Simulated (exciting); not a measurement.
# S L₂,₃-edge absorption of Ag3SI, all-electron BSE, part 2 of 3

Aim: the S L₂,₃ absorption edge of Ag3SI with the electron–hole interaction treated explicitly, and what each term of the kernel does.

exciting sodium; X-ray absorption, core-level Bethe-Salpeter equation, exchange and statically screened direct term, Tamm-Dancoff, all-electron LAPW+lo LDA.

So far. Step 3 (A richer basis for the empty states): Against the first ground state the total energy moves by -8 meV an atom and the gap by 0.00 eV.

## 4. Screening, kernels and BSE for S atom 5

The absorber has 6 Ag at 2.52 Å (6-fold, site symmetry 3).

input.xml reads:

```
<input>
  <title>Ag3SI</title>
  <structure speciespath="." autormt="false" epslat="1.0e-5">
    <crystal>
      <basevect>6.5038452570 3.7549968099 5.3103674153</basevect>
      <basevect>-6.5038452570 3.7549968099 5.3103674153</basevect>
      <basevect>0.0000000000 -7.5099936199 5.3103674153</basevect>
    </crystal>
    <species speciesfile="I.xml" rmt="2.300">
      <atom coord="0.5000000000 0.5000000000 0.5000000000"/>
    </species>
    <species speciesfile="Ag.xml" rmt="2.300">
      <atom coord="0.8895000000 0.0175000000 0.5300000000"/>
      <atom coord="0.0175000000 0.5300000000 0.8895000000"/>
      <atom coord="0.5300000000 0.8895000000 0.0175000000"/>
    </species>
    <species speciesfile="S.xml" rmt="2.300">
      <atom coord="0.0319000000 0.0319000000 0.0319000000"/>
    </species>
  </structure>
  <groundstate do="skip" xctype="LDA_PW" ngridk="3 3 3" rgkmax="7" gmaxvr="14" nempty="8" swidth="0.001" maxscl="100" epsengy="1e-5"/>
  <xs xstype="BSE" ngridk="2 2 2" ngridq="2 2 2" vkloff="0.097 0.273 0.493" rgkmax="7" nempty="43" gqmax="3" lmaxapwwf="5" lmaxemat="3" broad="0.01654" tevout="true">
    <energywindow intv="5.079 6.742" points="452"/>
    <screening screentype="full" nempty="71"/>
    <BSE xas="true" xasspecies="3" xasatom="1" xasedge="L23" bsetype="singlet" nstlxas="1 39"/>
    <qpointset>
      <qpoint>0 0 0</qpoint>
    </qpointset>
    <plan>
      <doonly task="xsgeneigvec"/>
      <doonly task="writepmatxs"/>
      <doonly task="scrgeneigvec"/>
      <doonly task="scrwritepmat"/>
      <doonly task="screen"/>
      <doonly task="scrcoulint"/>
    </plan>
  </xs>
</input>
```

input.xml for the exchange start (cutoff and plan only) reads:

```
  gqmax="2.5"
  <plan>
    <doonly task="exccoulint"/>
  </plan>
```

input.xml for the last start (plan only) reads:

```
  <plan>
    <doonly task="bse"/>
  </plan>
```

The run is started by

```sh
> OMP_NUM_THREADS=1 mpirun -n 4 exciting
> OMP_NUM_THREADS=1 mpirun -n 4 exciting
> OMP_NUM_THREADS=4 exciting
```

Numbers of over 12 decimals in the logs are rounded to 6 here.

The program printed:

```text
| EXCITING SODIUM started for task xsgeneigvec ( 301)                          =
One-shot GS runs for BSE calculations
One-shot GS runs for k+qmt/2 grids
Info(xsgeneigvec): Generating eigenvectors for Q-point      1
Info(xsgeneigvec): Generation of eigenvectors finished
| EXCITING SODIUM started for task writepmatxs ( 320)                          =
Info(writepmatxs): Momentum matrix elements finished
| EXCITING SODIUM started for task scrgeneigvec ( 401)                         =
One-shot GS runs for BSE calculations
One-shot GS runs for k+qmt/2 grids
Info(xsgeneigvec): Generating eigenvectors for Q-point      1
Using screening GS parameters.
Info(xsgeneigvec): Generation of eigenvectors finished
| EXCITING SODIUM started for task scrwritepmat ( 420)                         =
Info(writepmatxs): Momentum matrix elements finished
Info(scrwritepmat): Momentum matrix elements for screening finished
| EXCITING SODIUM started for task screen ( 430)                               =
Info(screenlauncher): Calculating screening for unshifted q-grid.
Info(screenlauncher): Number of q points:       4
Info(screenlauncher): lowest (partially)  unoccupied state:     41
Info(screenlauncher): highest (partially) occupied state  :     40
Info(screenlauncher): number of occupied states considered:   40
Info(screenlauncher): number of unoccupied states considered:   72
Info(screenlauncher): Starting loop over q-points
Info(screenlauncher): Screening for unshifted q-grid finished
Info(screenlauncher): Screening finished
| EXCITING SODIUM started for task scrcoulint ( 440)                           =
Info(scrcoulintlauncher): Setting up screened Coulomb interaction matrix W.
Info(scrcoulintlauncher): Using momentum transfer vectors from list :   1 to  1
Info(scrcoulintlauncher): Calculating screened Coulomb interaction matrix W
Info(scrcoulintlauncher): Momentum transfer list index: iqmt=  1
Info(scrcoulintlauncher): Momentum transfer: vqmtl=   0.000   0.000   0.000
Info(scrcoulintlauncher): Calculating RR block of W
Info(scrcoulint): Inspecting occupations...
Info(setranges_modxs): Number of non-reduced k-points:        8
Info(setranges_modxs): Number of states considered:       84
Info(setranges_modxs): Number of (partially) occupied states:       10
Info(setranges_modxs): Highest (partially) occupied states:       40
Info(setranges_modxs): Number of (partially) unoccupied states:       44
Info(setranges_modxs): Lowest (partially) unoccupied states:       41
Info(scrcoulint): Selecting transitions...
Info(select_transitions): Inspecting transitions in the  band interval:
  lowest occupied state:   5
  highest occupied state:  10
  lowest unoccupied state:  41
  highest unoccupied state:  79
  Opening gap with a scissor of:      0.000/H      0.000/eV
Info(select_transitions): Number of participating transitions:    1872
Info(scrcoulint): Size of file SCCLI will be about     0.029373 GB
Info(scrcoulint): Using q-grid
Info(scrcoulint): Number of reduced q-points:      4
Info(scrcoulint): Number of non-reduced q-points:      8
Info(scrcoulint): Calculating W(G1,G2,qr) fourier coefficients
Info(scrcoulint): Calculating W matrix elements
Info(scrcoulintlauncher): Screened coulomb interaction finished for iqmt=   1
| EXCITING SODIUM started for task exccoulint ( 441)                           =
Info(exccoulintlauncher): Setting up exchange interaction matrix V.
Info(exccoulintlauncher): Using momentum transfer vectors from list :   1 to  1
Info(exccoulintlauncher):Calculating exchange interaction matrix V
Info(exccoulintlauncher): Momentum transfer list index: iqmt=  1
Info(exccoulintlauncher): Momentum transfer: vqmtl=   0.000   0.000   0.000
Info(exccoulintlauncher): Calculating RR block of V
Info(exccoulint): Inspecting occupations...
Info(setranges_modxs): Number of non-reduced k-points:        8
Info(setranges_modxs): Number of states considered:       84
Info(setranges_modxs): Number of (partially) occupied states:       10
Info(setranges_modxs): Highest (partially) occupied states:       40
Info(setranges_modxs): Number of (partially) unoccupied states:       44
Info(setranges_modxs): Lowest (partially) unoccupied states:       41
Info(exccoulint): Selecting transitions...
Info(select_transitions): Inspecting transitions in the  band interval:
  lowest occupied state:   5
  highest occupied state:  10
  lowest unoccupied state:  41
  highest unoccupied state:  79
  Opening gap with a scissor of:      0.000/H      0.000/eV
Info(select_transitions): Number of participating transitions:    1872
Info(exccoulint): Size of file EXCLI will be about     0.029373 GB
Info(exccoulint): Generating plane wave matrix elements for momentum transfer iqmt=   1
  Timing (in seconds)	   :     270.785
Info(exccoulint): Generating V matrix elements
Info(exccoulint): Zeroing Coulomb potential at G+qmt index:  1
Info(exccoulintlauncher): Exchange interaction finished for iqmt=   1
| EXCITING SODIUM started for task bse ( 445)                                  =
Info(bselauncher): Init time:    1.031101
Info(bselauncher): Setting up and diagonalizing BSE Hamiltonian.
Info(bselauncher): Using momentum transfer vectors from list :   1 to  1
Info(bselauncher): Distributing qmt-points over   1 processes.
Info(bselauncher): BSE type: singlet
Info(bselauncher): Momentum transfer list index: iqmt=  1
Info(bselauncher): Momentum transfer: vqmtl=   0.000   0.000   0.000
Info(bse): Inspecting occupations...
Info(setranges_modxs): Number of non-reduced k-points:        8
Info(setranges_modxs): Number of states considered:       84
Info(setranges_modxs): Number of (partially) occupied states:       10
Info(setranges_modxs): Highest (partially) occupied states:       40
Info(setranges_modxs): Number of (partially) unoccupied states:       44
Info(setranges_modxs): Lowest (partially) unoccupied states:       41
Info(select_transitions): Inspecting transitions in the  band interval:
  lowest occupied state:   5
  highest occupied state:  10
  lowest unoccupied state:  41
  highest unoccupied state:  79
  Opening gap with a scissor of:      0.000/H      0.000/eV
Info(select_transitions): Number of participating transitions:    1872
Info(bse): Selecting transitions...
Info(bse):bsegap (eV):   151.631418
Info(bse): Assembling BSE matrix
  RR/RA blocks of global BSE-Hamiltonian:
  Size of the Hamiltonian:    1872
  Number of k-points:       8
  Distributing matrix to   1 processes
  Local matrix shape   1872 x  1872
Info(bse): max local RAM needed for BSE matrices ~     0.052219 GB
Info(setup_bse_block): Setting up RR part of hamiltonian
Info(setup_bse_block): Singlet spin state
Info(bse): Diagonalizing RR Hamiltonian (TDA)
Info(bse): Invoking Lapack routine ZHEEVR
      1872 eigen solutions found in the interval:
         i1=       1 i2=    1872
Info(bse): Writing excition energies and oscillator strengths to text file.
Info(makespectrum_dist): Making spectrum using formula for coupling with time reversed AR basis.
Info(makespectrum_dist): Using formalism for vanishing momentum transfer.
Info(writederived): Writing quantities derived from the macroscopic dielectric function.
Info(bselauncher): Spectrum finished for iqmt=  1
Info(bselauncher): All done for BSE type singlet
```

Wall time 5.9 min (4 MPI ranks of Arm Neoverse V1, shared host).

Wall time by task: xsgeneigvec 6.1 s, writepmatxs 4.8 s, scrgeneigvec 3.3 s, scrwritepmat 4.2 s, screen 26 s, scrcoulint 23 s, exccoulint 4.6 min, bse 4.6 s.

The S L₂,₃ spectrum of S atom 5 (energy from the Kohn–Sham onset, core level to the lowest empty state found on the meshes used, 150.21 eV; the ground-state mesh sets it, and the shifted mesh has its lowest transition 1.42 eV above it; Im ε scaled to the maximum of the singlet run; cut below the end of the band set):

```csv
E (eV),isotropic,ε ⊥ c,ε ∥ c
-2.0,0.02,0.02,0.02
-1.0,0.03,0.03,0.03
0.0,0.10,0.10,0.10
1.0,0.18,0.18,0.17
2.0,0.24,0.24,0.24
3.0,0.21,0.20,0.23
4.0,0.23,0.22,0.24
5.0,0.25,0.25,0.25
6.0,0.27,0.28,0.26
7.0,0.45,0.46,0.42
8.0,0.64,0.64,0.65
9.0,0.70,0.68,0.74
10.0,0.86,0.83,0.90
11.0,0.81,0.80,0.83
12.0,0.93,0.95,0.89
13.0,0.79,0.82,0.72
14.0,0.69,0.71,0.64
15.0,0.77,0.76,0.79
16.0,0.88,0.84,0.95
17.0,0.79,0.79,0.78
18.0,0.63,0.63,0.63
19.0,0.54,0.56,0.51
20.0,0.57,0.58,0.54
```

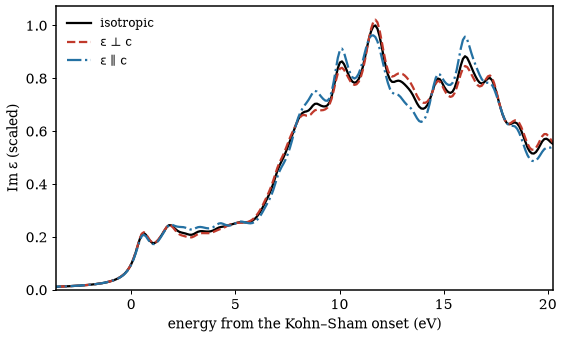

The S L₂,₃ edge of S atom 5.

Maxima (height): 1.8 eV (0.24), 10.1 eV (0.86), 11.7 eV (1.00), 14.7 eV (0.80), 16.0 eV (0.88), 17.2 eV (0.80) and 19.9 eV (0.57); 1 lower ones aren't listed.

The Hamiltonian has 1872 rows. The lowest groups of eigenvalues and the brightest ones, on the scale above (the program counts from the shifted mesh's onset, 1.42 eV higher). Core spinors bring spin-forbidden partners, so dark means forbidden by spin or by symmetry, and the shifted mesh splits states that symmetry would keep together:

| energy (eV) | states within 10 meV | relative strength |
| --- | --- | --- |
| 0.538 | 1 | 0.048 |
| 0.548 | 3 | 1.00 |
| 0.937 | 2 | 0.025 |
| 0.952 | 2 | 0.029 |
| 1.246 | 3 | 0.069 |
| 1.256 | 1 | 0.024 |
| 10.092 | 4 | 0.62 |
| 11.834 | 4 | 0.54 |
| 14.652 | 4 | 0.53 |
| 15.697 | 6 | 0.53 |
| 16.002 | 6 | 0.64 |
| 17.275 | 4 | 0.54 |

## 5. Independent particles

Edit input.xml of step 4 so:

```diff
@@ -24,3 +24,3 @@
     <screening screentype="full" nempty="71"/>
-    <BSE xas="true" xasspecies="3" xasatom="1" xasedge="L23" bsetype="singlet" nstlxas="1 39"/>
+    <BSE xas="true" xasspecies="3" xasatom="1" xasedge="L23" bsetype="IP" nstlxas="1 39"/>
     <qpointset>
@@ -29,8 +29,3 @@
     <plan>
-      <doonly task="xsgeneigvec"/>
-      <doonly task="writepmatxs"/>
-      <doonly task="scrgeneigvec"/>
-      <doonly task="scrwritepmat"/>
-      <doonly task="screen"/>
-      <doonly task="scrcoulint"/>
+      <doonly task="bse"/>
     </plan>
```

The run is started by

```sh
> OMP_NUM_THREADS=4 exciting
```

The program printed:

```text
| EXCITING SODIUM started for task bse ( 445)                                  =
Info(bselauncher): Init time:    1.031430
Info(bselauncher): Setting up and diagonalizing BSE Hamiltonian.
Info(bselauncher): Using momentum transfer vectors from list :   1 to  1
Info(bselauncher): Distributing qmt-points over   1 processes.
Info(bselauncher): BSE type: IP
Info(bselauncher): Momentum transfer list index: iqmt=  1
Info(bselauncher): Momentum transfer: vqmtl=   0.000   0.000   0.000
Info(bse): Inspecting occupations...
Info(setranges_modxs): Number of non-reduced k-points:        8
[...]
highest unoccupied state:  79
  Opening gap with a scissor of:      0.000/H      0.000/eV
Info(select_transitions): Number of participating transitions:    1872
Info(bse): Selecting transitions...
Info(bse):bsegap (eV):   151.631418
Info(bse): IP requested, nothing much to do
Info(bse): Writing excition energies and oscillator strengths to text file.
Info(makespectrum_dist): Making spectrum using formula for coupling with time reversed AR basis.
Info(makespectrum_dist): Using formalism for vanishing momentum transfer.
Info(writederived): Writing quantities derived from the macroscopic dielectric function.
Info(bselauncher): Spectrum finished for iqmt=  1
Info(bselauncher): All done for BSE type IP
```

Wall time 3 s (4 threads).

Maxima (height): 12.4 eV (0.86), 15.3 eV (0.79), 16.6 eV (0.90), 17.8 eV (0.87) and 19.1 eV (0.77); 3 lower ones aren't listed. The spectrum differs from the singlet run by 25 % r.m.s. Moving the earlier curve by +1.9 eV leaves 12 %. The highest maximum lies at 16.6 eV (0.90), against 11.7 eV (1.00).

## 6. Exchange alone

Edit input.xml of step 5 so:

```diff
@@ -24,3 +24,3 @@
     <screening screentype="full" nempty="71"/>
-    <BSE xas="true" xasspecies="3" xasatom="1" xasedge="L23" bsetype="IP" nstlxas="1 39"/>
+    <BSE xas="true" xasspecies="3" xasatom="1" xasedge="L23" bsetype="RPA" nstlxas="1 39"/>
     <qpointset>
```

The run is started by

```sh
> OMP_NUM_THREADS=4 exciting
```

The program printed:

```text
| EXCITING SODIUM started for task bse ( 445)                                  =
Info(bselauncher): Init time:    1.025711
Info(bselauncher): Setting up and diagonalizing BSE Hamiltonian.
Info(bselauncher): Using momentum transfer vectors from list :   1 to  1
Info(bselauncher): Distributing qmt-points over   1 processes.
Info(bselauncher): BSE type: RPA
Info(bselauncher): Momentum transfer list index: iqmt=  1
Info(bselauncher): Momentum transfer: vqmtl=   0.000   0.000   0.000
Info(bse): Inspecting occupations...
Info(setranges_modxs): Number of non-reduced k-points:        8
[...]
Info(setup_bse_block): Setting up RR part of hamiltonian
Info(setup_bse_block): Using RPA approximation
Info(bse): Diagonalizing RR Hamiltonian (TDA)
Info(bse): Invoking Lapack routine ZHEEVR
      1872 eigen solutions found in the interval:
         i1=       1 i2=    1872
Info(bse): Writing excition energies and oscillator strengths to text file.
Info(makespectrum_dist): Making spectrum using formula for coupling with time reversed AR basis.
Info(makespectrum_dist): Using formalism for vanishing momentum transfer.
Info(writederived): Writing quantities derived from the macroscopic dielectric function.
Info(bselauncher): Spectrum finished for iqmt=  1
Info(bselauncher): All done for BSE type RPA
```

The job ended after 6 s (4 threads).

Maxima (height): 12.4 eV (0.82), 15.4 eV (0.77), 16.7 eV (0.89), 17.9 eV (0.88) and 19.1 eV (0.80); 3 lower ones aren't listed. The spectrum differs from the independent-particle run by 4 % r.m.s.

## 7. Direct term alone

Edit input.xml of step 6 so:

```diff
@@ -24,3 +24,3 @@
     <screening screentype="full" nempty="71"/>
-    <BSE xas="true" xasspecies="3" xasatom="1" xasedge="L23" bsetype="RPA" nstlxas="1 39"/>
+    <BSE xas="true" xasspecies="3" xasatom="1" xasedge="L23" bsetype="triplet" nstlxas="1 39"/>
     <qpointset>
```

The run is started by

```sh
> OMP_NUM_THREADS=4 exciting
```

The program printed:

```text
| EXCITING SODIUM started for task bse ( 445)                                  =
Info(bselauncher): Init time:    1.025131
Info(bselauncher): Setting up and diagonalizing BSE Hamiltonian.
Info(bselauncher): Using momentum transfer vectors from list :   1 to  1
Info(bselauncher): Distributing qmt-points over   1 processes.
Info(bselauncher): BSE type: triplet
Info(bselauncher): Momentum transfer list index: iqmt=  1
Info(bselauncher): Momentum transfer: vqmtl=   0.000   0.000   0.000
Info(bse): Inspecting occupations...
[...]
Info(setup_bse_block): Setting up RR part of hamiltonian
Info(setup_bse_block): Triplet spin state
Info(bse): Diagonalizing RR Hamiltonian (TDA)
Info(bse): Invoking Lapack routine ZHEEVR
      1872 eigen solutions found in the interval:
         i1=       1 i2=    1872
Info(bse): Writing excition energies and oscillator strengths to text file.
Info(makespectrum_dist): Making spectrum using formula for coupling with time reversed AR basis.
Info(makespectrum_dist): Using formalism for vanishing momentum transfer.
Info(writederived): Writing quantities derived from the macroscopic dielectric function.
Info(bselauncher): Spectrum finished for iqmt=  1
Info(bselauncher): All done for BSE type triplet
```

The job ended after 6 s (4 threads).

Maxima (height): 10.0 eV (0.91), 11.6 eV (1.02), 14.7 eV (0.79), 16.0 eV (0.86) and 17.1 eV (0.76); 4 lower ones aren't listed. Against the singlet run the r.m.s. difference is 5 %.

## 8. Broadening

Changed against the first singlet run: half width (eV) from 0.45 to 0.11.

Edit input.xml of step 7 so:

```diff
@@ -21,6 +21,6 @@
   <groundstate do="skip" xctype="LDA_PW" ngridk="3 3 3" rgkmax="7" gmaxvr="14" nempty="8" swidth="0.001" maxscl="100" epsengy="1e-5"/>
-  <xs xstype="BSE" ngridk="2 2 2" ngridq="2 2 2" vkloff="0.097 0.273 0.493" rgkmax="7" nempty="43" gqmax="3" lmaxapwwf="5" lmaxemat="3" broad="0.01654" tevout="true">
-    <energywindow intv="5.079 6.742" points="452"/>
+  <xs xstype="BSE" ngridk="2 2 2" ngridq="2 2 2" vkloff="0.097 0.273 0.493" rgkmax="7" nempty="43" gqmax="3" lmaxapwwf="5" lmaxemat="3" broad="0.00404" tevout="true">
+    <energywindow intv="5.079 6.742" points="1234"/>
     <screening screentype="full" nempty="71"/>
-    <BSE xas="true" xasspecies="3" xasatom="1" xasedge="L23" bsetype="triplet" nstlxas="1 39"/>
+    <BSE xas="true" xasspecies="3" xasatom="1" xasedge="L23" bsetype="singlet" nstlxas="1 39"/>
     <qpointset>
```

The run is started by

```sh
> OMP_NUM_THREADS=4 exciting
```

The program printed:

```text
| EXCITING SODIUM started for task bse ( 445)                                  =
Info(bselauncher): Init time:    1.026706
Info(bselauncher): Setting up and diagonalizing BSE Hamiltonian.
Info(bselauncher): Using momentum transfer vectors from list :   1 to  1
Info(bselauncher): Distributing qmt-points over   1 processes.
Info(bselauncher): BSE type: singlet
Info(bselauncher): Momentum transfer list index: iqmt=  1
Info(bselauncher): Momentum transfer: vqmtl=   0.000   0.000   0.000
Info(bse): Inspecting occupations...
[...]
Info(setup_bse_block): Setting up RR part of hamiltonian
Info(setup_bse_block): Singlet spin state
Info(bse): Diagonalizing RR Hamiltonian (TDA)
Info(bse): Invoking Lapack routine ZHEEVR
      1872 eigen solutions found in the interval:
         i1=       1 i2=    1872
Info(bse): Writing excition energies and oscillator strengths to text file.
Info(makespectrum_dist): Making spectrum using formula for coupling with time reversed AR basis.
Info(makespectrum_dist): Using formalism for vanishing momentum transfer.
Info(writederived): Writing quantities derived from the macroscopic dielectric function.
Info(bselauncher): Spectrum finished for iqmt=  1
Info(bselauncher): All done for BSE type singlet
```

It took 6 s on 4 threads.

The spectrum differs from the singlet run by 21 % r.m.s. The highest maximum lies at 11.8 eV (1.50), against 11.7 eV (1.00). Only the width of each line changes; the area stays. A table step wider than the lines misses their tops.

```
E (eV)  first run  this run
  -2.0       0.02      0.00
  -1.0       0.03      0.01
   0.0       0.10      0.03
   1.0       0.18      0.10
   2.0       0.24      0.25
   3.0       0.21      0.16
   4.0       0.23      0.19
   5.0       0.25      0.23
   6.0       0.27      0.22
   7.0       0.45      0.53
   8.0       0.64      0.77
   9.0       0.70      0.69
  10.0       0.86      1.23
  11.0       0.81      0.70
  12.0       0.93      0.99
  13.0       0.79      0.84
  14.0       0.69      0.62
  15.0       0.77      0.65
  16.0       0.88      1.36
  17.0       0.79      0.85
  18.0       0.63      0.54
  19.0       0.54      0.43
  20.0       0.57      0.67
```

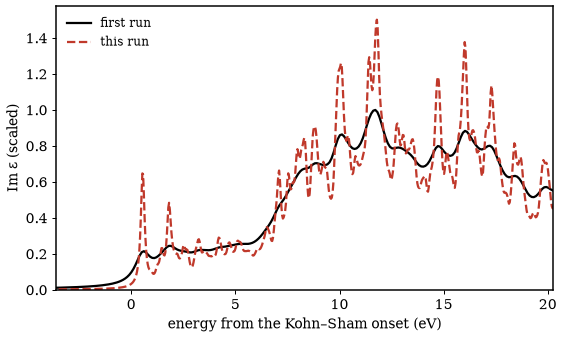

This run beside the first singlet run.

[end of part 2 of 3]

[Banner, clock and machine lines of the logs are left out without a mark of their own.]

[Logs are printed without paths, hosts, clocks, repeated set-up lines and the standing remarks that a program may print on its own settings, such as how far it seeks lower states.]

[Hosts, paths, dates, database ids (printed as entryN), source tags and the programs' standing remarks are cut or masked in the printed files.]
